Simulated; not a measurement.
# V₂CuO₆: crystal structure

V₂CuO₆ (space group P1̄, No. 2); a = 3.588 Å, b = 4.964 Å, c = 6.727 Å, α = 79.9°, β = 86.1° and γ = 74.8°. This is the relaxed structure, by PBEsol.

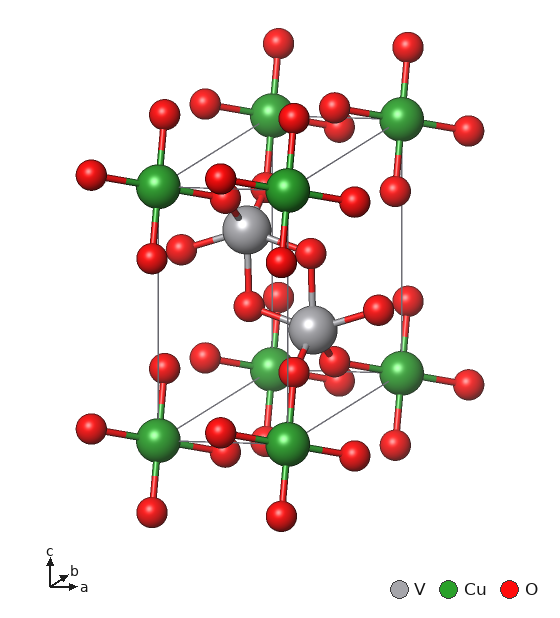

Thin lines mark the conventional cell. Atoms beyond the cell are drawn where they complete the neighbours of those inside.

**How many O atoms surround each V, and how far away?** Five O, two at 1.66–1.67 Å and three at 1.87–1.99 Å.

**How many O atoms surround each Cu, and how are they arranged?** Four O, in a flat square, 1.88–1.91 Å away.

Cost of the run (cell relaxation, PBEsol, spin-polarised, V2CuO6, 9 atoms, k-mesh 6×6×4, cutoff 420 eV): 6.5 min of wall time on 8 threads of Arm Neoverse V1, shared host.
